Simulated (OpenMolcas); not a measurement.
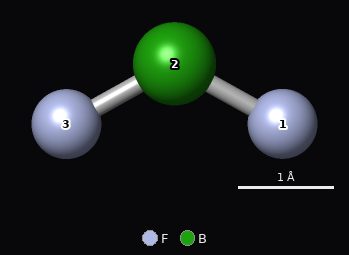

Fig. 1: The input geometry (ball-and-stick view, seen at a tilt; atoms are numbered from 1 in the order of the input). Bond lengths as drawn: B–F 1.31 Å.

## Energy and gradient calculation of BF$_{2}$ (part 1 of 2)

System: BF$_{2}$, multiplicity 2, SMILES F[B]F.
Method: BHLYP/cc-pVTZ, UKS (OpenMolcas 26.06).

The geometry comes from this level: PBE0-D4/def2-TZVP.

## What the program printed
```
--- Start Module: gateway ---

                                              &GATEWAY

                       available to each process: 1.9 GB of memory, 1 thread

 Basis Set     1 Label: F.CC-PVTZ
 Basis set is read from library:.
 basistype.tbl is not found

 Basis Set     2 Label: B.CC-PVTZ
 Basis set is read from library:.
 basistype.tbl is not found

 Basis Set     3 Label: F.CC-PVTZ
 Basis set is read from library:.
 basistype.tbl is not found

++    Symmetry information:
      ---------------------

                    Character Table for C1

                             E
                    a        1  x, y, xy, Rz, z, xz, Ry, yz, Rx, I
--

++    Basis set information:
      ----------------------

      Basis set label: F.CC-PVTZ.........

      Electronic valence basis set:
      ------------------
      Associated Effective Charge   9.000000 au
      Associated Actual Charge      9.000000 au
      Nuclear Model: Point charge

      Shell  nPrim  nBasis  Cartesian Spherical Contaminant
         s      10       4        X
         p       5       3        X
         d       2       2                 X
         f       1       1                 X

      Basis set label: B.CC-PVTZ.........

      Electronic valence basis set:
      ------------------
      Associated Effective Charge   5.000000 au
      Associated Actual Charge      5.000000 au
      Nuclear Model: Point charge

      Shell  nPrim  nBasis  Cartesian Spherical Contaminant
         s      10       4        X
         p       5       3        X
         d       2       2                 X
         f       1       1                 X

      Basis set label: F.CC-PVTZ.........

      Electronic valence basis set:
      ------------------
      Associated Effective Charge   9.000000 au
      Associated Actual Charge      9.000000 au
      Nuclear Model: Point charge

      Shell  nPrim  nBasis  Cartesian Spherical Contaminant
         s      10       4        X
         p       5       3        X
         d       2       2                 X
         f       1       1                 X
--

++    Molecular structure info:
      -------------------------

                    ************************************************
                    **** Cartesian Coordinates / bohr, angstrom ****
                    ************************************************

     Center  Label                x              y              z                     x              y              z
        1      F1               0.969618      -1.973441       0.302356              0.513100      -1.044300       0.160000
        2      B2               0.527234       0.454479       0.342607              0.279000       0.240500       0.181300
        3      F3              -1.517261       1.396319      -0.670097             -0.802900       0.738900      -0.354600

                    ***************************************
                    *    InterNuclear Distances / bohr    *
                    ***************************************

               1 F1            2 B2            3 F3
    1 F1       0.000000
    2 B2       2.468222        0.000000
    3 F3       4.299478        2.468317        0.000000

                    *******************************************
                    *    InterNuclear Distances / angstrom    *
                    *******************************************

               1 F1            2 B2            3 F3
    1 F1       0.000000
    2 B2       1.306127        0.000000
    3 F3       2.275186        1.306177        0.000000

                    **************************************
                    *    Valence Bond Angles / degree    *
                    **************************************
                          Atom centers                 Phi
                      1 F1       2 B2       3 F3       121.14
--

            Nuclear Potential Energy             55.30228428 au

--- Stop Module: gateway /rc=_RC_ALL_IS_WELL_ ---

--- Start Module: seward ---

                                              &SEWARD

                       available to each process: 1.9 GB of memory, 1 thread

               SEWARD will generate:
                  Multipole Moment integrals up to order  2
                  Kinetic Energy integrals
                  Nuclear Attraction integrals (point charge)
                  One-Electron Hamiltonian integrals
                  Velocity integrals
                  Orbital angular momentum around ( -0.0939  -0.1216  -0.0656 )
                  Velocity quadrupole around ( -0.0939  -0.1216  -0.0656 )
                  Two-Electron Repulsion integrals

                   Integrals are discarded if absolute value <: 1.00E-14
                   Integral cutoff threshold is set to       <: 1.00E-16

            Nuclear Potential Energy             55.30228428 au

      Basis set specifications :
      Symmetry species         a
      Basis functions           90

--- Stop Module: seward /rc=_RC_ALL_IS_WELL_ ---
--- Module seward spent 2 seconds ---

--- Start Module: scf ---

                                                &SCF

                       available to each process: 1.9 GB of memory, 1 thread

++    Input section:
      --------------

      Header of the integral files:

      Cartesian coordinates in angstrom:
      -----------------------------------------------------
      No.  Label        X            Y            Z
      -----------------------------------------------------
       1   F1         0.51310000  -1.04430000   0.16000000
       2   B2         0.27900000   0.24050000   0.18130000
       3   F3        -0.80290000   0.73890000  -0.35460000
      -----------------------------------------------------
      Nuclear repulsion energy =   55.30228428
--

++    Orbital specifications:
      -----------------------

      Symmetry species               1
                                     a
      Frozen orbitals                0
      Occupied orbitals alpha       12
      Occupied orbitals beta        11
      Secondary orbitals alpha      78
      Secondary orbitals beta       79
      Deleted orbitals               0
      Total number of orbitals      90
      Number of basis functions     90
--

      Molecular charge                           0.000

      Numerical integration parameters
      --------------------------------
      Radial quadrature type:                         MHL
      Size of radial grid:                            99
      Lebedev angular grid:                           41
      Angular grid pruned with the crowding factor:  1.00E+10
                                 and fading factor:  1.00E+01
      Screening threshold for integral computation:   1.00E-11
      Radial quadrature accuracy:                     1.00E-25
      Maximum batch size:                             128
      AO values are stored on disk
      The same grid will be used for all iterations.

      DFT functional specifications
      -----------------------------
      Using Libxc version: 6.2.2
      Please cite the following reference:
      S. Lehtola, C. Steigemann, M. J.T. Oliveira, and M. A.L. Marques.,  SoftwareX 7, 1–5 (2018) doi:10.1016/j.softx.2017.11.002

      * BHandHLYP
        - Defined through Gaussian implementation. doi:

++    Optimization specifications:
      ----------------------------

      SCF Algorithm: Conventional USCF
      D(i)-D(i-1) density differences are used
      Number of density matrices in core                 5
      Maximum number of NDDO SCF iterations            400
      Maximum number of HF SCF iterations              400
      Threshold for SCF energy change             1.00E-10
      Threshold for density matrix                1.00E-07
      Threshold for Fock matrix                   1.00E-07
      Threshold for linear dependence             1.00E-09
      Threshold at which DIIS is turned on        1.50E-01
      Maximum depth in the DIIS procedure                5
      Maximum depth in the BFGS Hessian update          30
      Threshold at which QNR/C2DIIS is turned on  7.50E-02
      Threshold for Norm(delta) (QNR/C2DIIS)      1.00E-05
      All orbitals punched on: UHFORB
--

      Input vectors read from INPORB
      Orbital file label: *Guess orbitals

++ Convergence information
                               UHF [...]      iterations: Energy and convergence statistics

Iter     Tot. [...]      One-elec.       Two-elec.     Energy      Max Dij or  Max Fij      DNorm      TNorm      AccCon     Time
         Energy          Energy          Energy        Change      Delta Norm                                                in Sec.
   1  -224.323846076  -434.056702935   154.430572574   0.00E+00    2.29E-01*   1.62E-01*    7.24E+00   1.30E+02   None         1.
   2  -224.507589234  -432.860375870   153.050502352  -1.84E-01*   2.27E-01*   9.34E-02*    3.87E+00   1.29E+02   EDIIS        1.
   3  -224.516508013  -436.447100427   156.628308129  -8.92E-03*   3.63E-02*   3.90E-02*    1.74E+00   1.31E+02   EDIIS        1.
   4  -224.577408725  -433.862217750   153.982524739  -6.09E-02*   1.08E-02*   7.46E-03*    4.10E-01   1.30E+02   c2DIIS       1.
   5  -224.578418679  -434.331637054   154.450934090  -1.01E-03*   1.60E-02*   2.23E-03*    1.46E-01   1.30E+02   QNRc2DIIS    1.
   6  -224.578475210  -434.221980519   154.341221024  -5.65E-05*   5.00E-03*   1.21E-03*    5.31E-02   1.30E+02   QNRc2DIIS    1.
   7  -224.578488082  -434.268238133   154.387465766  -1.29E-05*   2.17E-03*   4.31E-04*    1.47E-02   1.30E+02   QNRc2DIIS    1.
   8  -224.578489048  -434.261787514   154.381014182  -9.66E-07*   1.18E-03*   1.70E-04*    6.39E-03   1.30E+02   QNRc2DIIS    1.
   9  -224.578489450  -434.262564097   154.381790362  -4.03E-07*   1.59E-04*   1.50E-05*    2.79E-03   1.30E+02   QNRc2DIIS    1.
  10  -224.578489455  -434.262647891   154.381874152  -4.23E-09*   1.76E-05*   2.35E-06*    4.56E-04   1.30E+02   QNRc2DIIS    1.
  11  -224.578489455  -434.262646795   154.381873056  -6.48E-11    8.15E-06    8.56E-07*    3.31E-05   1.30E+02   QNRc2DIIS    1.
  12  -224.578489455  -434.262645489   154.381871750  -4.89E-12    2.07E-06    4.86E-07*    1.73E-05   1.30E+02   QNRc2DIIS    1.
  13  -224.578489455  -434.262645414   154.381871675  -3.52E-12    5.01E-07    5.04E-08     4.72E-06   1.30E+02   QNRc2DIIS    1.

       Convergence after  13 Iterations
--

 *****************************************************************************************************************************
 *                                             SCF/KS-DFT Program, Final results                                             *
 *                                                       Final Results                                                       *
 *****************************************************************************************************************************
```

The OpenMolcas run behind this (3 atoms in its input) needed 22 s on one thread of Arm Neoverse V2. Launch command: `pymolcas calc.inp > calc.log`. The host was shared with other jobs, which can slow a run.
